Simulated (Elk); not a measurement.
# Dielectric function and optical constants of CaSe

Aim: the dielectric function of CaSe, and the optical constants that follow from it. The cell comes from an older database entry, whose edges can differ from later determinations, mostly by under a per cent.

Calculated with Elk 11.2.3 (patched build); DFT, LDA, all-electron APW+lo, Dirac cores, scalar-relativistic bands, independent-particle optical response without local fields.

The database entry behind the starting cell differs from later determinations by our own check (0.1 to 0.3 % short, probably kX units), so it need not match the best structure at ambient conditions.

### Step 1. The structure

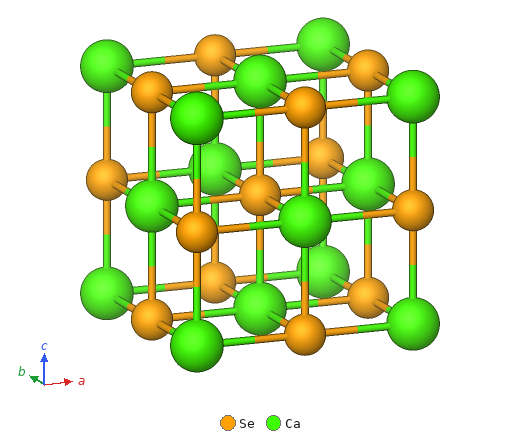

Start, viewed slightly off an axis; selenium orange, calcium green. This picture shows the conventional cell, with its axes. Some periodic images of atoms are drawn too.

### Step 2. Ground state

The self-consistent density comes first; it also tells whether there is a gap, which decides the occupations and the need for a Drude term.

This step: DFT, LDA, all-electron APW+lo, Dirac cores, scalar-relativistic bands, ground state (Elk 11.2.3 (patched build)).

elk.in

```
tasks
  0
  120

xctype
  3

nempty
  12

lorbcnd
  .true.

rgkmax
  7.0

swidth
  0.0018375

maxscl
  100

epsengy
  1e-05

sppath
  './'

avec
  0.000000000000 5.586030424394 5.586030424394
  5.586030424394 0.000000000000 5.586030424394
  5.586030424394 5.586030424394 0.000000000000

atoms
  2
  'Se.in'
  1
  0.500000000000 0.500000000000 0.500000000000   0.000 0.000 0.000
  'Ca.in'
  1
  0.000000000000 0.000000000000 0.000000000000   0.000 0.000 0.000

ngridk
  9 9 9
```

Run with:

```console
OMP_NUM_THREADS=4 elk
```

Numbers of over 12 decimals in the logs are rounded to 6 here.

The program printed:

```text
┌─────────────────────────┐
│ Elk code version 11.2.3 │
└─────────────────────────┘

All units are atomic (Hartree, Bohr, etc.)

┌─────────────────────────────────────────────────┐
│ Ground-state run starting from atomic densities │
└─────────────────────────────────────────────────┘

Lattice vectors :
   0.000000000       5.586030424       5.586030424
   5.586030424       0.000000000       5.586030424
   5.586030424       5.586030424       0.000000000

Reciprocal lattice vectors :
 -0.5624016367      0.5624016367      0.5624016367
  0.5624016367     -0.5624016367      0.5624016367
  0.5624016367      0.5624016367     -0.5624016367

Unit cell volume      :    348.6100362
Brillouin zone volume :   0.7115406548

Muffin-tin inner radius fraction :   0.1000000000E-01

Nuclei treated as point charges

Species : 1 (Se)
 parameters loaded from : Se.in
 name : selenium
 nuclear charge    :   -34.00000000
 electronic charge :    34.00000000
 atomic mass :    143935.2749
 muffin-tin radius :    2.400000000
 number of radial points in muffin-tin :    497
 inner part over the whole radius :   0.9976188588E-02
 number on inner part of muffin-tin    :    352
 approximate nuclear radius :   0.7785908700E-04
 number of mesh points to nuclear radius :    172
 atomic positions (lattice), magnetic fields (Cartesian) :
  1 :   0.00000000  0.00000000  0.00000000    0.00000000  0.00000000  0.00000000

Species : 2 (Ca)
 parameters loaded from : Ca.in
 name : calcium
 nuclear charge    :   -20.00000000
 electronic charge :    20.00000000
 atomic mass :    73057.72475
 muffin-tin radius :    2.400000000
 number of radial points in muffin-tin :    497
 inner part over the whole radius :   0.9816249601E-02
 number on inner part of muffin-tin    :    349
 approximate nuclear radius :   0.6614485811E-04
 number of mesh points to nuclear radius :    161
 atomic positions (lattice), magnetic fields (Cartesian) :
  1 :   0.50000000  0.50000000  0.50000000    0.00000000  0.00000000  0.00000000

Total number of atoms per unit cell :    2
Total muffin-tin volume :    115.8116716
 ratio of muffin-tin to unit cell volume :   0.3322098034

Spin treatment :
 spin-unpolarised

Number of Bravais lattice symmetries :   48
Number of crystal symmetries         :   48
Crystal has inversion symmetry
Real symmetric eigensolver will be used

k-point grid :      9     9     9
k-point offset :    0.000000000       0.000000000       0.000000000
k-point set is reduced with full crystal symmetry group
Total number of k-points :       35

Muffin-tin radius times maximum |G+k| :    7.000000000
 using average radius
Maximum |G+k| for APW functions       :    2.916666667
Maximum (1/2)|G+k|²                   :    4.253472222
Maximum |G| for potential and density :    12.00000000
Constant for pseudocharge density :    7
 order of it for each species :   14  14
 order of it for pair densities of each species (exact exchange by exxq0 0: 14) :   10  10
Radial integration step length :    1

G-vector grid sizes :     32    32    32
Number of G-vectors :    10081

Maximum angular momentum used for
 APW functions            :    8
 outer part of muffin-tin :    6
 inner part of muffin-tin :    2

Total nuclear charge    :   -54.00000000
Total core charge       :    28.00000000
Total valence charge    :    26.00000000
Total excess charge     :    0.000000000
Total electronic charge :    54.00000000

Effective Wigner radius, rₛ :    1.155098905

Number of empty states         :     24
Total number of valence states :     38
Total number of core states    :     28

Conduction state local-orbitals added automatically
Third-order local-orbitals added for an l without core states : F
Total number of local-orbitals :    121

Exchange-correlation functional :      3     0     0
 Perdew-Wang/Ceperley-Alder, Phys. Rev. B 45, 13244 (1992)
 gradient requirement :    0
 local density approximation (LDA)

Smearing type :    3
 Fermi-Dirac
Smearing width :   0.1837500000E-02
Effective electronic temperature (K) :    580.2366081

Mixing type :    3
 Broyden mixing, J. Phys. A: Math. Gen. 17, L317 (1984)

Kohn-Sham potential initialised from atomic data

┌──────────────────────────────┐
│ Self-consistent loop started │
└──────────────────────────────┘

┌─────────────────┐
│ Loop number : 1 │
└─────────────────┘

Energies :
 Fermi                       :     0.60582902985396E-01
 sum of occupied eigenvalues :     -1805.5387754884
 electron kinetic            :      3167.8380895918
 core electron kinetic       :      2913.4912992535
 Coulomb                     :     -6154.6784714558
 Coulomb potential           :     -4808.8735186986
 nuclear-nuclear             :     -385.60844914608
 electron-nuclear            :     -6736.8508207934
 Hartree                     :      967.78079848368
 Madelung                    :     -3750.2417121065
 xc potential                :     -164.50334638169
 exchange                    :     -114.78272053777
 correlation                 :     -4.684626
 electron entropic           :    -0.37413133982658E-11
 total energy                :     -3106.3077285621

Density of states at Fermi energy :   0.5444976025E-07
 (states/Hartree/unit cell)

Estimated indirect band gap :   0.8892856997E-01
 from k-point 1 to k-point 24
Estimated direct band gap   :   0.1204031649
 at k-point 24

Charges :
 core                        :    28.00000000
 valence                     :    26.00000000
 interstitial                :    3.109835704
 muffin-tins (core leakage)
  species : 1 (Se)
   atom 1                    :    32.74195675     (  0.5467026470E-04)
  species : 2 (Ca)
   atom 1                    :    18.14820755     ( -0.3473909322E-05)
 total in muffin-tins        :    50.89016430
 total calculated charge     :    53.99999591
 total charge                :    54.00000000
 error                       :   0.4087245621E-05

┌─────────────────┐
│ Loop number : 2 │
└─────────────────┘

Energies :
 Fermi                       :     0.61657671489998E-01
 sum of occupied eigenvalues :     -1805.4806091240
 electron kinetic            :      3167.4697864885
 core electron kinetic       :      2913.3012982637
 Coulomb                     :     -6154.6668958296
 Coulomb potential           :     -4808.8935551709
 nuclear-nuclear             :     -385.60844914608
 electron-nuclear            :     -6736.8074233234
 Hartree                     :      967.74897663992
 Madelung                    :     -3750.2201182441
 xc potential                :     -164.05684044158
 exchange                    :     -114.78155576728
 correlation                 :     -4.684574
 electron entropic           :    -0.37400059659340E-11
 total energy                :     -3106.6632390469

Density of states at Fermi energy :   0.5444923883E-07
 (states/Hartree/unit cell)

Estimated indirect band gap :   0.8856238594E-01
 from k-point 1 to k-point 24
Estimated direct band gap   :   0.1200855922
 at k-point 24

Charges :
 core                        :    28.00000000
 valence                     :    26.00000000
 interstitial                :    3.112026968
 muffin-tins (core leakage)
  species : 1 (Se)
   atom 1                    :    32.73896148     (  0.5467970206E-04)
  species : 2 (Ca)
   atom 1                    :    18.14901155     ( -0.3473910915E-05)
 total in muffin-tins        :    50.88797303
 total calculated charge     :    53.99999591
 total charge                :    54.00000000
 error                       :   0.4092060607E-05

RMS change in Kohn-Sham potential (target) :   0.8732208636E-01 (  0.1000000000E-05)
Absolute change in total energy (target)   :   0.3555104848     (  0.1000000000E-04)

[... 12 loops left out ...]

┌──────────────────┐
│ Loop number : 15 │
└──────────────────┘

Energies :
 Fermi                       :     0.163086
 sum of occupied eigenvalues :     -1800.2590192421
 electron kinetic            :      3167.7955906317
 core electron kinetic       :      2913.7226666949
 Coulomb                     :     -6154.3902711618
 Coulomb potential           :     -4809.9264354884
 nuclear-nuclear             :     -385.60844914608
 electron-nuclear            :     -6735.2016769697
 Hartree                     :      966.41985495397
 Madelung                    :     -3749.4270534176
 xc potential                :     -158.12817438540
 exchange                    :     -114.73530513133
 correlation                 :     -4.681988
 electron entropic           :    -0.48572158598848E-11
 total energy                :     -3106.0119732326

Density of states at Fermi energy :   0.7159820409E-07
 (states/Hartree/unit cell)

Estimated indirect band gap :   0.7169835974E-01
 from k-point 1 to k-point 24
Estimated direct band gap   :   0.1057173192
 at k-point 24

Charges :
 core                        :    28.00000000
 valence                     :    26.00000000
 interstitial                :    3.236154428
 muffin-tins (core leakage)
  species : 1 (Se)
   atom 1                    :    32.58960448     (  0.5393828170E-04)
  species : 2 (Ca)
   atom 1                    :    18.17424109     ( -0.3474016331E-05)
 total in muffin-tins        :    50.76384557
 total calculated charge     :    53.99999570
 total charge                :    54.00000000
 error                       :   0.4298993332E-05

RMS change in Kohn-Sham potential (target) :   0.1558745206E-07 (  0.1000000000E-05)
Absolute change in total energy (target)   :   0.8955182693E-05 (  0.1000000000E-04)

Convergence targets achieved

┌──────────────────┐
│ Loop number : 16 │
└──────────────────┘

Energies :
 Fermi                       :     0.163086
 sum of occupied eigenvalues :     -1800.2590192459
 electron kinetic            :      3167.7955907321
 core electron kinetic       :      2913.7226667294
 Coulomb                     :     -6154.3902710979
 Coulomb potential           :     -4809.9264354870
 nuclear-nuclear             :     -385.60844914608
 electron-nuclear            :     -6735.2016768477
 Hartree                     :      966.41985489584
 Madelung                    :     -3749.4270533544
 xc potential                :     -158.12817449096
 exchange                    :     -114.73530512983
 correlation                 :     -4.681988
 electron entropic           :    -0.48572153312369E-11
 total energy                :     -3106.0119730665

Density of states at Fermi energy :   0.7159819731E-07
 (states/Hartree/unit cell)

Estimated indirect band gap :   0.7169836074E-01
 from k-point 1 to k-point 24
Estimated direct band gap   :   0.1057173206
 at k-point 24

Charges :
 core                        :    28.00000000
 valence                     :    26.00000000
 interstitial                :    3.236154458
 muffin-tins (core leakage)
  species : 1 (Se)
   atom 1                    :    32.58960447     (  0.5393828081E-04)
  species : 2 (Ca)
   atom 1                    :    18.17424108     ( -0.3474016772E-05)
 total in muffin-tins        :    50.76384554
 total calculated charge     :    53.99999570
 total charge                :    54.00000000
 error                       :   0.4298993289E-05

┌──────────────────────────────┐
│ Self-consistent loop stopped │
└──────────────────────────────┘

Wrote STATE.OUT
```

Elapsed: 4.9 s, on 4 threads of Intel Xeon Platinum 8488C (Sapphire Rapids), shared host; peak memory 0.11 GiB; 14 s of CPU time.

Numbers from this step:

```
total energy           : -3106 Ha
Fermi energy           : 4.438 eV
DOS at the Fermi level : 2.63e-9 states/eV/cell
gap on the k-mesh      : 1.951 eV
direct gap on the mesh : 2.877 eV
```

There is a gap, 1.95 eV on this mesh (points off the mesh can give less), so no carriers' term is needed.

### Step 3. Independent particles

The spectrum is a sum over vertical transitions between filled and empty bands at the fixed density, so many empty bands are needed.

This step: DFT, LDA, all-electron APW+lo, Dirac cores, scalar-relativistic bands, independent-particle optical response without local fields (Elk 11.2.3 (patched build)).

elk.in: that of step 2 with these lines changed.

```diff
@@ -1,4 +1,6 @@
 tasks
-  0
-  120
+  121
+
+optcomp
+  1 1
 
@@ -17,9 +19,7 @@
 swidth
-  0.0018375
+  0.0055124
 
-maxscl
-  100
-
-epsengy
-  1e-05
+wplot
+  400 100 0
+  0.0 0.58799
```

Run with:

```console
OMP_NUM_THREADS=4 elk
```

The program printed:

```text
┌─────────────────────────────────┐
│ Elk code version 11.2.3 started │
└─────────────────────────────────┘

┌────────────────────┐
│ Current task : 121 │
└────────────────────┘

Info(findsymcrys): atomic basis shift (lattice) :
  0.5000000000      0.5000000000      0.5000000000
See GEOMETRY.OUT for new atomic positions

Info(dielectric):
 dielectric tensor written to EPSILON_ij.OUT
 optical conductivity written to SIGMA_ij.OUT
 for components
  i = 1, j = 1

┌──────────────────┐
│ Elk code stopped │
└──────────────────┘
```

Wall time 0.95 s (4 threads); peak memory 0.04 GiB.

Read-outs, printed or worked out from the files:

- electronic dielectric constant ε∞, mean over x, y and z (by symmetry where fewer were run): 6.263
- main peak of Im epsilon, first axis: 4.700 eV

The Im ε, E ∥ x has structure finer than the step of the table below, so its rows give means over 1 eV, whole bins alone (the curve runs from 0 to 16.0 eV). Peaks (eV: height): 4.7: 9.07, 5.5: 8.52, 7.2: 7.45.

Values under the direct gap are tails of Lorentzian lines. Im ε, E ∥ x against photon energy; means over each step:

```tsv
photon energy (eV)	Im ε, E ∥ x
1	0.0756
2	0.268
3	2.69
4	6.77
5	7.96
6	7.74
7	6.54
8	4.11
9	2.23
10	1.31
11	1.52
12	1.26
13	0.676
14	0.771
15	0.635
```

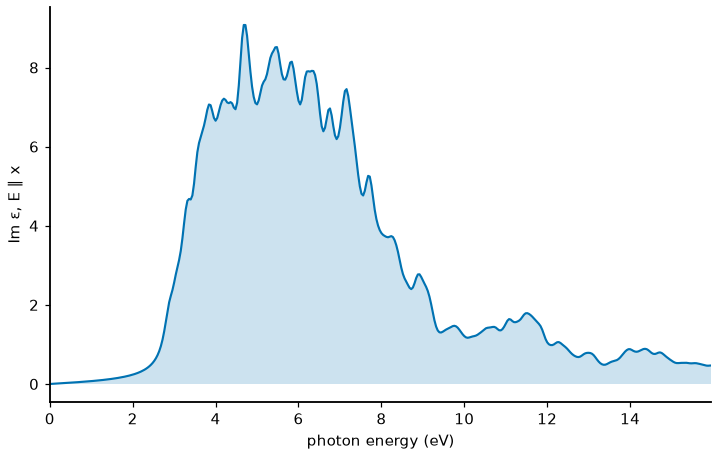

Im ε, E ∥ x, plotted against photon energy.

Table of Re ε, E ∥ x by photon energy:

```tsv
photon energy (eV)	Re ε, E ∥ x
0	6.26
1	6.49
2	7.40
3	9.89
4	7.22
5	4.25
6	1.40
7	0.167
8	-2.09
9	-1.81
10	-0.783
11	-0.0266
12	-0.727
13	-0.191
14	0.186
15	-0.00599
```

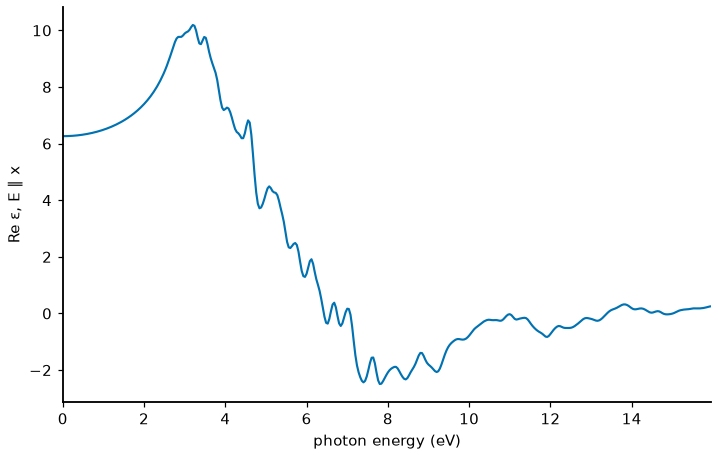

Re ε, E ∥ x against photon energy.

The loss function −Im 1/ε at q → 0, E ∥ x has structure finer than the step of the table below, so its rows give means over 1 eV, whole bins alone (the curve runs from 0 to 16.0 eV). Peaks (eV: height): 13.4: 2.05, 15.1: 1.86.

Values under the direct gap are tails of Lorentzian lines. Table of loss function −Im 1/ε at q → 0, E ∥ x by energy loss; means over each step:

```tsv
energy loss (eV)	loss function −Im 1/ε at q → 0, E ∥ x
1	0.00175
2	0.00457
3	0.0248
4	0.0663
5	0.0953
6	0.124
7	0.148
8	0.193
9	0.277
10	0.602
11	0.650
12	0.667
13	1.37
14	1.23
15	1.57
```

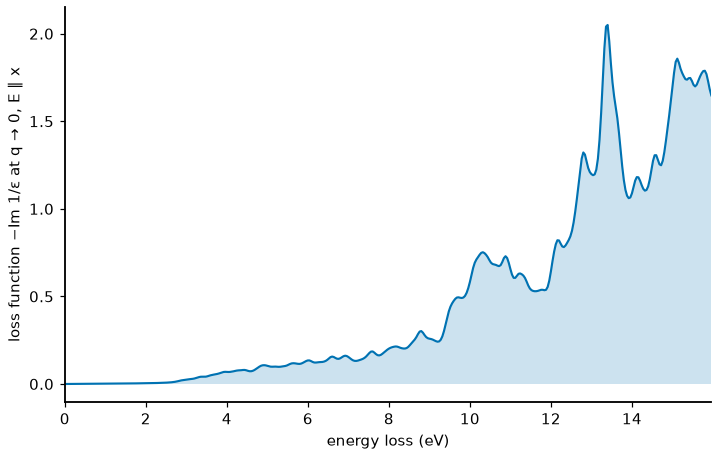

Loss function −Im 1/ε at q → 0, E ∥ x against energy loss.

Refractive index n and extinction k against photon energy:

```tsv
photon energy (eV)	n	k
0	2.50	0
1	2.55	0.0143
2	2.72	0.0434
3	3.17	0.404
4	2.92	1.14
5	2.50	1.41
6	2.09	1.72
7	1.82	1.78
8	1.06	1.79
9	0.829	1.58
10	0.574	1.05
11	0.865	0.880
12	0.526	1.00
13	0.557	0.708
14	0.736	0.597
15	0.540	0.546
```

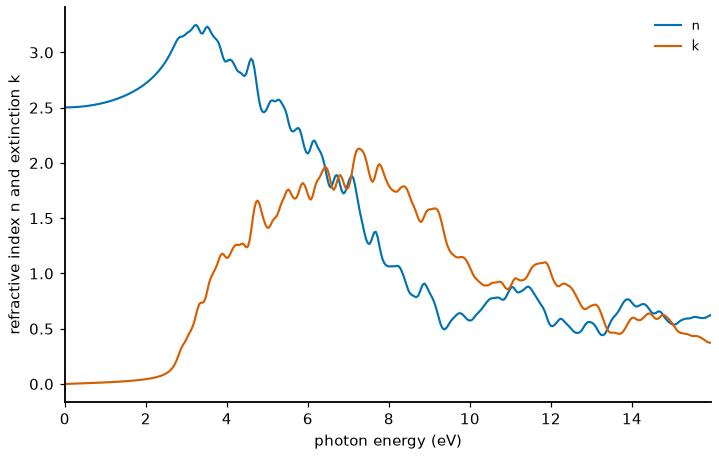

Refractive index n and extinction k, plotted against photon energy.

The reflectivity at normal incidence, E ∥ x has structure finer than the step of the table below, so its rows give means over 1 eV, whole bins alone (the curve runs from 0 to 16.0 eV). Peaks (eV: height): 7.4: 44.8, 8.5: 47.1, 9.3: 53.2, 12.0: 37.3, 13.2: 28.9, 14.9: 19.3.

Table of reflectivity at normal incidence, E ∥ x by photon energy; means over each step:

```tsv
photon energy (eV)	reflectivity at normal incidence, E ∥ x (%)
1	19.1
2	21.6
3	27.6
4	30.6
5	32.2
6	34.6
7	38.5
8	43.2
9	45.4
10	32.5
11	21.4
12	31.4
13	26.3
14	12.5
15	16.1
```

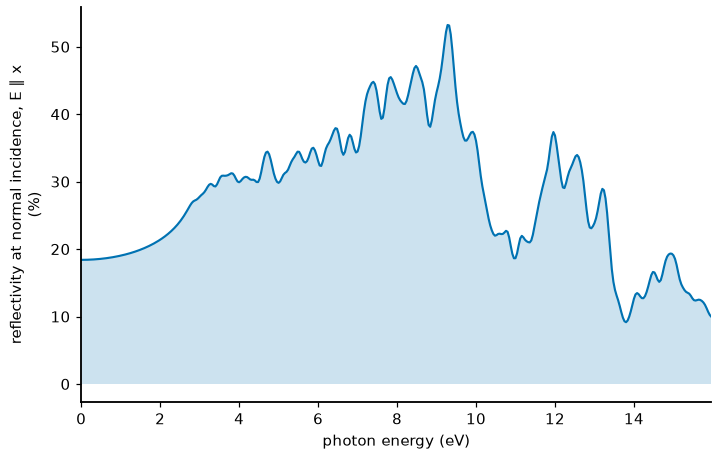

Reflectivity at normal incidence, E ∥ x, plotted against photon energy.

Optical constants at common wavelengths, from n + ik = √ε:

```tsv
wavelength (nm)	n	k	R (%)	1/α
1064	2.56	0.017	19.3	4.9 µm
633	2.71	0.041	21.2	1.2 µm
532	2.84	0.069	22.9	614 nm
405	3.19	0.450	28.1	72 nm
365	3.17	0.735	29.3	39 nm
308	2.93	1.145	30.0	21 nm
248	2.50	1.414	29.8	14 nm
```

Below the direct gap, k and the depth come from the tails of the Lorentzian lines, not from transitions.

Rows near the edge hang on the gap, which this functional as a rule makes too small, and phonon-assisted absorption is left out.

### Step 4. What came out

```yaml
electronic_dielectric_constant_eps_infinity_mean_over_x_y_and_z_by_symmetry_where_fewer_were_run_independent_particles: 6.26
main_peak_of_im_epsilon_first_axis: 4.70 eV
```

What this shows: At this level (LDA, independent particles) CaSe has ε∞ = 6.26 and n = 2.53 at 1550 nm, and Im ε peaks at 4.7 eV. On the mesh the gap is 1.95 eV and the least direct gap 2.88 eV, so on this mesh the band edges lie at different points. Distinct maxima of Im ε, read by a parabola through the highest points, lie at 4.70 eV (9.1), 5.46 eV (8.5), 5.82 eV (8.2) and 6.33 eV (7.9). Excitons and phonon-assisted transitions are missing, and so are local fields; LDA gaps are as a rule too small, which pulls the onset down and ε∞ up. The sum runs over mesh points, so small or evenly spaced maxima can still be ripples of the mesh.

[Machine, clock and banner lines and Python warnings are left out of the logs.]

[Logs are printed without paths, hosts, clocks, repeated set-up lines and the standing remarks that a program may print on its own settings, such as how far it seeks lower states.]

[Hosts, paths, dates, database ids (printed as entryN), source tags and the programs' standing remarks are cut or masked in the printed files.]
